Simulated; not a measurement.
**AlSiPH6O: Born-Oppenheimer dynamics**

What does AlSiPH6O do in its first 40 fs at constant energy, with the temperature set to 1500 K?

Method: PBE/def2-SVP; program: unnamed code, Gaussian basis.

**1. Structure used throughout**

The structure was relaxed beforehand with PBE0-D4/def2-TZVP.

10 atoms, charge 0, spin multiplicity 1.

Atoms are counted from 1 here; the program's logs count them from 0.

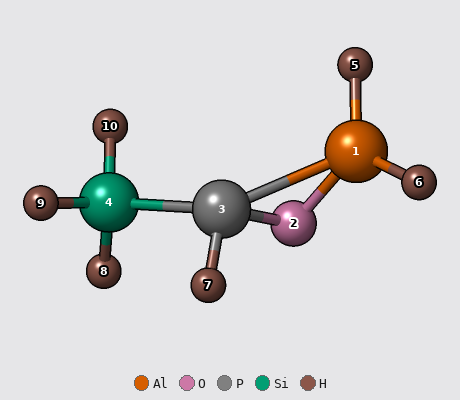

The geometry (aluminium orange, oxygen pink, phosphorus grey, silicon teal, hydrogen brown); atoms are numbered from 1 in the order of the file.

**2. The run**

File in.yaml:

```yaml
crystal:
  periodic: [false, false, false]
  atoms:
    - {symbol: Al, position_ang: [0.098451, 2.364610, -0.214023]}
    - {symbol: O, position_ang: [0.430159, 0.821743, -1.012859]}
    - {symbol: P, position_ang: [0.620908, 0.018993, 0.396419]}
    - {symbol: Si, position_ang: [-0.539170, -1.902627, 0.153059]}
    - {symbol: H, position_ang: [-1.418518, 2.748344, -0.000870]}
    - {symbol: H, position_ang: [1.321772, 3.342187, -0.008116]}
    - {symbol: H, position_ang: [1.931875, -0.527833, 0.327774]}
    - {symbol: H, position_ang: [-0.171718, -2.583009, -1.114941]}
    - {symbol: H, position_ang: [-0.205473, -2.761052, 1.319918]}
    - {symbol: H, position_ang: [-1.985085, -1.572456, 0.156641]}
basis:
  gaussian: {orbitals: def2-SVP}
hamiltonian: {xc: {name: PBE}}
md: {timestep: 2 fs, n_steps: 20, ensemble: nve, temperature: 1500, initial_velocities: maxwell_boltzmann, seed: 656}
```

Command:

```sh
$ dft run in.yaml --threads 2 --pin off --events-out ev --progress --plain --max-ram 4352MiB
```

What it wrote:

```text
Functional definition: PBE
  name "PBE"
  cite "Perdew, Burke & Ernzerhof, Phys. Rev. Lett. 77, 3865 (1996) doi:10.1103/PhysRevLett.77.3865"
  parent pbe
  parameter kappa = 0.804
  parameter beta = 0.06672455060314922
  exchange = pbe_x(kappa = kappa, mu = beta*pi^2/3)
  correlation = pbe_c(beta = beta)
1087 factors; their error is unknown
mean field evaluation 1: about -25878.5797 eV, gradient 5.6e1 eV
mean field evaluation 2: about -25805.8782 eV, gradient 1.8e2 eV
mean field evaluation 4: about -25884.6174 eV, gradient 8.8e0 eV
mean field evaluation 8: about -25884.9005 eV, gradient 1.9e-1 eV
mean field evaluation 16: about -25884.8424 eV, gradient 1.0e-4 eV
mean field -25884.84240230 eV, -951.2504129082 hartree, gradient 2.1e-5 eV, S^2 0.000000; 0 other end points of the search recorded, 0 dependent functions left out
the calculation of the forces begins
reference -25884.84244774 eV, -951.2504145781 hartree; 28, 28 occupied and 70, 70 virtual orbitals, 1087 factors
md step     0: t =     0.00 fs  T =  1500.0 K  F+E_penalty+E_count = -25884.84240230 eV  E_kin = 1.551120 eV  conserved = -25883.29128231 eV  (26 SCF iters)
these checks for a lower state are left out or cut short: starts, cluster_reference, orbital_swaps, neighbouring_geometries, increment
1087 factors; their error is unknown
mean field -25884.59514552 eV, -951.2413263892 hartree, gradient 1.0e-5 eV, S^2 0.000000; 0 other end points of the search recorded, 0 dependent functions left out
the calculation of the forces begins
reference -25884.59519101 eV, -951.2413280607 hartree; 28, 28 occupied and 70, 70 virtual orbitals, 1087 factors
md step     1: t =     2.00 fs  T =  1302.7 K  F+E_penalty+E_count = -25884.59514552 eV  E_kin = 1.347090 eV  conserved = -25883.24805590 eV  (28 SCF iters)
these checks for a lower state are left out or cut short: starts, cluster_reference, orbital_swaps, neighbouring_geometries, increment
1087 factors; their error is unknown
mean field evaluation 32: about -25884.2551 eV, gradient 2.2e-5 eV
mean field -25884.25506367 eV, -951.2288286116 hartree, gradient 2.2e-5 eV, S^2 0.000000; 0 other end points of the search recorded, 0 dependent functions left out
the calculation of the forces begins
reference -25884.25510912 eV, -951.2288302818 hartree; 28, 28 occupied and 70, 70 virtual orbitals, 1087 factors
md step     2: t =     4.00 fs  T =   990.8 K  F+E_penalty+E_count = -25884.25506367 eV  E_kin = 1.024569 eV  conserved = -25883.23049500 eV  (29 SCF iters)
these checks for a lower state are left out or cut short: starts, cluster_reference, orbital_swaps, neighbouring_geometries, increment
1087 factors; their error is unknown
mean field -25884.11477507 eV, -951.2236731006 hartree, gradient 2.6e-5 eV, S^2 0.000000; 0 other end points of the search recorded, 0 dependent functions left out
the calculation of the forces begins
reference -25884.11482054 eV, -951.2236747716 hartree; 28, 28 occupied and 70, 70 virtual orbitals, 1087 factors
md step     3: t =     6.00 fs  T =   842.4 K  F+E_penalty+E_count = -25884.11477507 eV  E_kin = 0.871074 eV  conserved = -25883.24370073 eV  (29 SCF iters)
these checks for a lower state are left out or cut short: starts, cluster_reference, orbital_swaps, neighbouring_geometries, increment
1087 factors; their error is unknown
mean field -25883.99199782 eV, -951.2191611199 hartree, gradient 2.7e-5 eV, S^2 0.000000; 0 other end points of the search recorded, 0 dependent functions left out
the calculation of the forces begins
reference -25883.99204348 eV, -951.2191627981 hartree; 28, 28 occupied and 70, 70 virtual orbitals, 1087 factors
md step     4: t =     8.00 fs  T =   720.3 K  F+E_penalty+E_count = -25883.99199782 eV  E_kin = 0.744875 eV  conserved = -25883.24712286 eV  (29 SCF iters)
these checks for a lower state are left out or cut short: starts, cluster_reference, orbital_swaps, neighbouring_geometries, increment
1087 factors; their error is unknown
mean field -25883.81223927 eV, -951.2125551150 hartree, gradient 2.6e-5 eV, S^2 0.000000; 0 other end points of the search recorded, 0 dependent functions left out
the calculation of the forces begins
reference -25883.81228512 eV, -951.2125568000 hartree; 28, 28 occupied and 70, 70 virtual orbitals, 1087 factors
md step     5: t =    10.00 fs  T =   550.0 K  F+E_penalty+E_count = -25883.81223927 eV  E_kin = 0.568695 eV  conserved = -25883.24354477 eV  (29 SCF iters)
these checks for a lower state are left out or cut short: starts, cluster_reference, orbital_swaps, neighbouring_geometries, increment
1087 factors; their error is unknown
mean field -25883.69080531 eV, -951.2080924992 hartree, gradient 1.7e-5 eV, S^2 0.000000; 0 other end points of the search recorded, 0 dependent functions left out
the calculation of the forces begins
reference -25883.69085103 eV, -951.2080941797 hartree; 28, 28 occupied and 70, 70 virtual orbitals, 1087 factors
md step     6: t =    12.00 fs  T =   449.6 K  F+E_penalty+E_count = -25883.69080531 eV  E_kin = 0.464887 eV  conserved = -25883.22591803 eV  (29 SCF iters)
these checks for a lower state are left out or cut short: starts, cluster_reference, orbital_swaps, neighbouring_geometries, increment
1087 factors; their error is unknown
mean field evaluation 64: about -25883.8395 eV, gradient 3.5e-5 eV
mean field -25883.83952185 eV, -951.2135577315 hartree, gradient 2.4e-5 eV, S^2 0.000000; 0 other end points of the search recorded, 0 dependent functions left out
the calculation of the forces begins
reference -25883.83956718 eV, -951.2135593971 hartree; 28, 28 occupied and 70, 70 virtual orbitals, 1087 factors
md step     7: t =    14.00 fs  T =   573.4 K  F+E_penalty+E_count = -25883.83952185 eV  E_kin = 0.592976 eV  conserved = -25883.24654566 eV  (29 SCF iters)
these checks for a lower state are left out or cut short: starts, cluster_reference, orbital_swaps, neighbouring_geometries, increment
1087 factors; their error is unknown
mean field -25883.99559365 eV, -951.2192932644 hartree, gradient 7.7e-6 eV, S^2 0.000000; 0 other end points of the search recorded, 0 dependent functions left out
the calculation of the forces begins
reference -25883.99563860 eV, -951.2192949161 hartree; 28, 28 occupied and 70, 70 virtual orbitals, 1087 factors
md step     8: t =    16.00 fs  T =   713.8 K  F+E_penalty+E_count = -25883.99559365 eV  E_kin = 0.738120 eV  conserved = -25883.25747370 eV  (28 SCF iters)
these checks for a lower state are left out or cut short: starts, cluster_reference, orbital_swaps, neighbouring_geometries, increment
1087 factors; their error is unknown
mean field -25884.04036233 eV, -951.2209384828 hartree, gradient 6.7e-6 eV, S^2 0.000000; 0 other end points of the search recorded, 0 dependent functions left out
the calculation of the forces begins
reference -25884.04040723 eV, -951.2209401330 hartree; 28, 28 occupied and 70, 70 virtual orbitals, 1087 factors
md step     9: t =    18.00 fs  T =   778.1 K  F+E_penalty+E_count = -25884.04036233 eV  E_kin = 0.804653 eV  conserved = -25883.23570937 eV  (30 SCF iters)
these checks for a lower state are left out or cut short: starts, cluster_reference, orbital_swaps, neighbouring_geometries, increment
1087 factors; their error is unknown
mean field -25884.18711592 eV, -951.2263315780 hartree, gradient 2.6e-5 eV, S^2 0.000000; 0 other end points of the search recorded, 0 dependent functions left out
the calculation of the forces begins
reference -25884.18716100 eV, -951.2263332345 hartree; 28, 28 occupied and 70, 70 virtual orbitals, 1087 factors
md step    10: t =    20.00 fs  T =   905.9 K  F+E_penalty+E_count = -25884.18711592 eV  E_kin = 0.936786 eV  conserved = -25883.25032966 eV  (29 SCF iters)
these checks for a lower state are left out or cut short: starts, cluster_reference, orbital_swaps, neighbouring_geometries, increment
1087 factors; their error is unknown
mean field -25884.27200472 eV, -951.2294511838 hartree, gradient 9.0e-6 eV, S^2 0.000000; 0 other end points of the search recorded, 0 dependent functions left out
the calculation of the forces begins
reference -25884.27205022 eV, -951.2294528560 hartree; 28, 28 occupied and 70, 70 virtual orbitals, 1087 factors
md step    11: t =    22.00 fs  T =   985.0 K  F+E_penalty+E_count = -25884.27200472 eV  E_kin = 1.018536 eV  conserved = -25883.25346913 eV  (30 SCF iters)
these checks for a lower state are left out or cut short: starts, cluster_reference, orbital_swaps, neighbouring_geometries, increment
1087 factors; their error is unknown
mean field evaluation 96: about -25884.1942 eV, gradient 5.4e0 eV
mean field -25884.20371961 eV, -951.2269417521 hartree, gradient 9.1e-6 eV, S^2 0.000000; 0 other end points of the search recorded, 0 dependent functions left out
the calculation of the forces begins
reference -25884.20376547 eV, -951.2269434377 hartree; 28, 28 occupied and 70, 70 virtual orbitals, 1087 factors
md step    12: t =    24.00 fs  T =   926.8 K  F+E_penalty+E_count = -25884.20371961 eV  E_kin = 0.958405 eV  conserved = -25883.24531453 eV  (28 SCF iters)
these checks for a lower state are left out or cut short: starts, cluster_reference, orbital_swaps, neighbouring_geometries, increment
1087 factors; their error is unknown
mean field -25884.15286072 eV, -951.2250727224 hartree, gradient 6.8e-6 eV, S^2 0.000000; 0 other end points of the search recorded, 0 dependent functions left out
the calculation of the forces begins
reference -25884.15290634 eV, -951.2250743990 hartree; 28, 28 occupied and 70, 70 virtual orbitals, 1087 factors
md step    13: t =    26.00 fs  T =   896.4 K  F+E_penalty+E_count = -25884.15286072 eV  E_kin = 0.926969 eV  conserved = -25883.22589212 eV  (29 SCF iters)
these checks for a lower state are left out or cut short: starts, cluster_reference, orbital_swaps, neighbouring_geometries, increment
1087 factors; their error is unknown
mean field -25884.31584318 eV, -951.2310622174 hartree, gradient 8.9e-6 eV, S^2 0.000000; 0 other end points of the search recorded, 0 dependent functions left out
the calculation of the forces begins
reference -25884.31588815 eV, -951.2310638700 hartree; 28, 28 occupied and 70, 70 virtual orbitals, 1087 factors
md step    14: t =    28.00 fs  T =  1019.9 K  F+E_penalty+E_count = -25884.31584318 eV  E_kin = 1.054664 eV  conserved = -25883.26117953 eV  (29 SCF iters)
these checks for a lower state are left out or cut short: starts, cluster_reference, orbital_swaps, neighbouring_geometries, increment
1087 factors; their error is unknown
mean field -25884.26059008 eV, -951.2290317034 hartree, gradient 9.2e-6 eV, S^2 0.000000; 0 other end points of the search recorded, 0 dependent functions left out
the calculation of the forces begins
reference -25884.26063445 eV, -951.2290333339 hartree; 28, 28 occupied and 70, 70 virtual orbitals, 1087 factors
md step    15: t =    30.00 fs  T =   963.1 K  F+E_penalty+E_count = -25884.26059008 eV  E_kin = 0.995883 eV  conserved = -25883.26470753 eV  (27 SCF iters)
these checks for a lower state are left out or cut short: starts, cluster_reference, orbital_swaps, neighbouring_geometries, increment
1087 factors; their error is unknown
mean field evaluation 128: about -25883.9649 eV, gradient 3.2e-4 eV
mean field -25883.96485748 eV, -951.2181637310 hartree, gradient 2.3e-5 eV, S^2 0.000000; 0 other end points of the search recorded, 0 dependent functions left out
the calculation of the forces begins
reference -25883.96490165 eV, -951.2181653540 hartree; 28, 28 occupied and 70, 70 virtual orbitals, 1087 factors
md step    16: t =    32.00 fs  T =   719.7 K  F+E_penalty+E_count = -25883.96485748 eV  E_kin = 0.744180 eV  conserved = -25883.22067751 eV  (28 SCF iters)
these checks for a lower state are left out or cut short: starts, cluster_reference, orbital_swaps, neighbouring_geometries, increment
1087 factors; their error is unknown
mean field -25883.99798243 eV, -951.2193810504 hartree, gradient 2.3e-5 eV, S^2 0.000000; 0 other end points of the search recorded, 0 dependent functions left out
the calculation of the forces begins
reference -25883.99802650 eV, -951.2193826699 hartree; 28, 28 occupied and 70, 70 virtual orbitals, 1087 factors
md step    17: t =    34.00 fs  T =   734.1 K  F+E_penalty+E_count = -25883.99798243 eV  E_kin = 0.759079 eV  conserved = -25883.23890344 eV  (27 SCF iters)
these checks for a lower state are left out or cut short: starts, cluster_reference, orbital_swaps, neighbouring_geometries, increment
1087 factors; their error is unknown
mean field -25884.15020636 eV, -951.2249751767 hartree, gradient 7.4e-6 eV, S^2 0.000000; 0 other end points of the search recorded, 0 dependent functions left out
the calculation of the forces begins
reference -25884.15025044 eV, -951.2249767964 hartree; 28, 28 occupied and 70, 70 virtual orbitals, 1087 factors
1087 factors; their error is unknown
mean field evaluation 160: about -25884.1502 eV, gradient 2.6e-3 eV
mean field -25884.15020636 eV, -951.2249751767 hartree, gradient 7.3e-6 eV, S^2 0.000000; 1 other end points of the search recorded, 0 dependent functions left out
the calculation of the forces begins
reference -25884.15025044 eV, -951.2249767964 hartree; 28, 28 occupied and 70, 70 virtual orbitals, 1087 factors
md step    18: t =    36.00 fs  T =   851.4 K  F+E_penalty+E_count = -25884.15020636 eV  E_kin = 0.880448 eV  conserved = -25883.26975870 eV  (28 SCF iters)
these checks for a lower state are left out or cut short: starts, cluster_reference, orbital_swaps, neighbouring_geometries, increment
1087 factors; their error is unknown
mean field -25883.97768426 eV, -951.2186351065 hartree, gradient 2.7e-5 eV, S^2 0.000000; 0 other end points of the search recorded, 0 dependent functions left out
the calculation of the forces begins
reference -25883.97772848 eV, -951.2186367316 hartree; 28, 28 occupied and 70, 70 virtual orbitals, 1087 factors
md step    19: t =    38.00 fs  T =   704.8 K  F+E_penalty+E_count = -25883.97768426 eV  E_kin = 0.728854 eV  conserved = -25883.24883071 eV  (28 SCF iters)
these checks for a lower state are left out or cut short: starts, cluster_reference, orbital_swaps, neighbouring_geometries, increment
1087 factors; their error is unknown
mean field -25883.77074217 eV, -951.2110301248 hartree, gradient 2.5e-5 eV, S^2 0.000000; 0 other end points of the search recorded, 0 dependent functions left out
the calculation of the forces begins
reference -25883.77078653 eV, -951.2110317552 hartree; 28, 28 occupied and 70, 70 virtual orbitals, 1087 factors
1087 factors; their error is unknown
mean field evaluation 192: about -25883.7707 eV, gradient 2.3e-3 eV
mean field -25883.77074217 eV, -951.2110301248 hartree, gradient 2.4e-5 eV, S^2 0.000000; 1 other end points of the search recorded, 0 dependent functions left out
the calculation of the forces begins
reference -25883.77078653 eV, -951.2110317552 hartree; 28, 28 occupied and 70, 70 virtual orbitals, 1087 factors
md step    20: t =    40.00 fs  T =   534.4 K  F+E_penalty+E_count = -25883.77074217 eV  E_kin = 0.552562 eV  conserved = -25883.21818061 eV  (28 SCF iters)
Total energy: -25883.77078653 eV, -951.2110317552 hartree
Atom 0 at    -0.089557     2.252569    -0.155967 Å, force     2.907080     0.240087     0.174017 eV/Å
Atom 1 at     0.680603     0.701228    -1.089507 Å, force    -0.924937     2.152581    -2.219230 eV/Å
Atom 2 at     0.773102     0.044866     0.339314 Å, force    -2.346953     0.012333     2.960626 eV/Å
Atom 3 at    -0.641136    -1.764787     0.189049 Å, force     0.558288    -0.237451    -2.305148 eV/Å
Atom 4 at    -1.450414     2.280629     0.532521 Å, force    -1.155753    -0.087538    -0.085497 eV/Å
Atom 5 at     1.043829     3.566594     0.154807 Å, force    -0.953553    -1.139918    -0.573647 eV/Å
Atom 6 at     1.951191    -0.569641     0.533693 Å, force     2.187244    -1.091311     0.082565 eV/Å
Atom 7 at    -0.234420    -2.115803    -1.389236 Å, force    -0.432677    -0.041516     1.804088 eV/Å
Atom 8 at    -0.534080    -2.867706     1.201627 Å, force     0.189957    -0.054944    -0.046007 eV/Å
Atom 9 at    -2.081439    -1.371558     0.061512 Å, force    -0.028697     0.247679     0.208234 eV/Å
Dipole moment:    -0.094489    -0.230026     0.110360 e Å
```

Wall time 38 s (2 threads of Arm Neoverse V1, shared host).

**3. Frames and traces**

One row in 1; energies are counted from the first frame:

```csv
time (fs),T (K),potential (meV),conserved (meV),Al1–H6 (Å)
0.0,1500,0.0,0.00,1.579
2.0,1303,247.3,43.23,1.689
4.0,991,587.3,60.79,1.763
6.0,842,727.6,47.58,1.779
8.0,720,850.4,44.16,1.732
10.0,550,1030.2,47.74,1.636
12.0,450,1151.6,65.36,1.526
14.0,573,1002.9,44.74,1.460
16.0,714,846.8,33.81,1.489
18.0,778,802.0,55.57,1.589
20.0,906,655.3,40.95,1.695
22.0,985,570.4,37.81,1.763
24.0,927,638.7,45.97,1.772
26.0,896,689.5,65.39,1.720
28.0,1020,526.6,30.10,1.622
30.0,963,581.8,26.57,1.514
32.0,720,877.5,70.60,1.457
34.0,734,844.4,52.38,1.494
36.0,851,692.2,21.52,1.597
38.0,705,864.7,42.45,1.701
40.0,534,1071.7,73.10,1.763
```

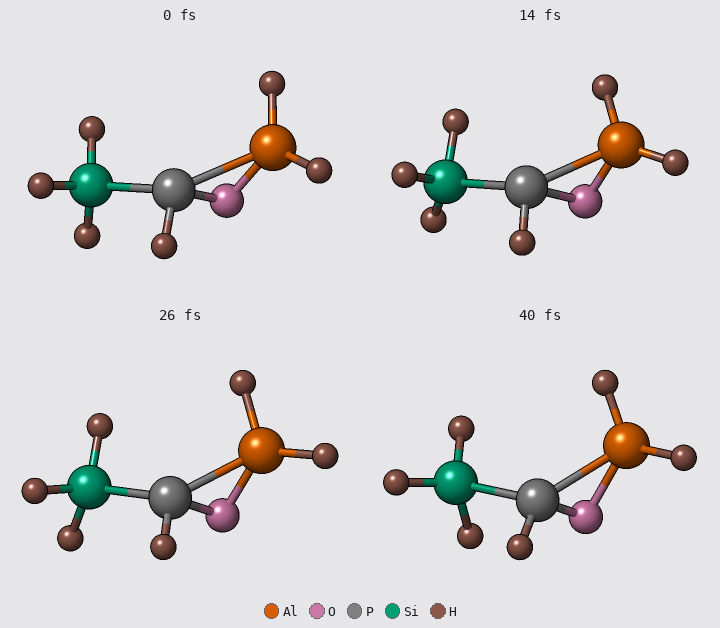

Four frames; sticks are those of the first frame.

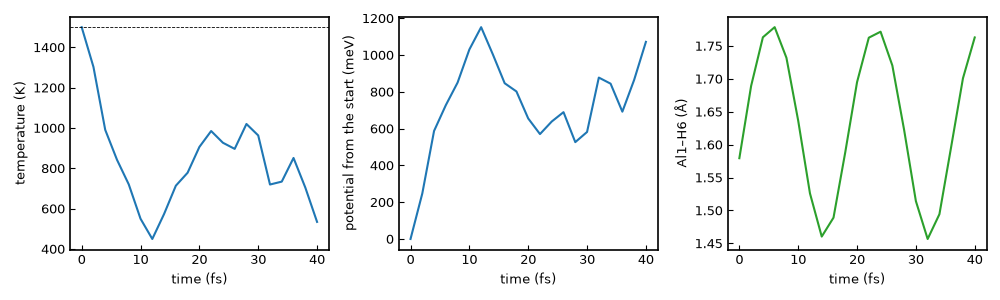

Temperature (the set value dashed), potential energy and the bond that swings most.

Positions (Å) and forces (eV/Å) at 40.0 fs:

```xyz
10

Al   -0.090    2.253   -0.156    2.907    0.240    0.174
O     0.681    0.701   -1.090   -0.925    2.153   -2.219
P     0.773    0.045    0.339   -2.347    0.012    2.961
Si   -0.641   -1.765    0.189    0.558   -0.237   -2.305
H    -1.450    2.281    0.533   -1.156   -0.088   -0.085
H     1.044    3.567    0.155   -0.954   -1.140   -0.574
H     1.951   -0.570    0.534    2.187   -1.091    0.083
H    -0.234   -2.116   -1.389   -0.433   -0.042    1.804
H    -0.534   -2.868    1.202    0.190   -0.055   -0.046
H    -2.081   -1.372    0.062   -0.029    0.248    0.208
```

**4. What came out**

```
                              quantity                           value
                                length              20 steps of 2.0 fs
     temperature, first and last frame                     1500, 534 K
              temperature, second half  mean 840 K, from 534 to 1020 K
                swing of the potential                        1152 meV
largest change of the conserved energy                       73.10 meV
                       range of Al1–H6                1.457 to 1.779 Å
```

What this shows: The temperature starts at 1500 K and ranges from 450 to 1500 K; in so small a system it swings widely. The conserved energy moves by 73.10 meV, 6.3 % of the potential's swing. Al1–H6 swings most, by 0.32 Å; no bond breaks. A run of 40 fs gives no averages.
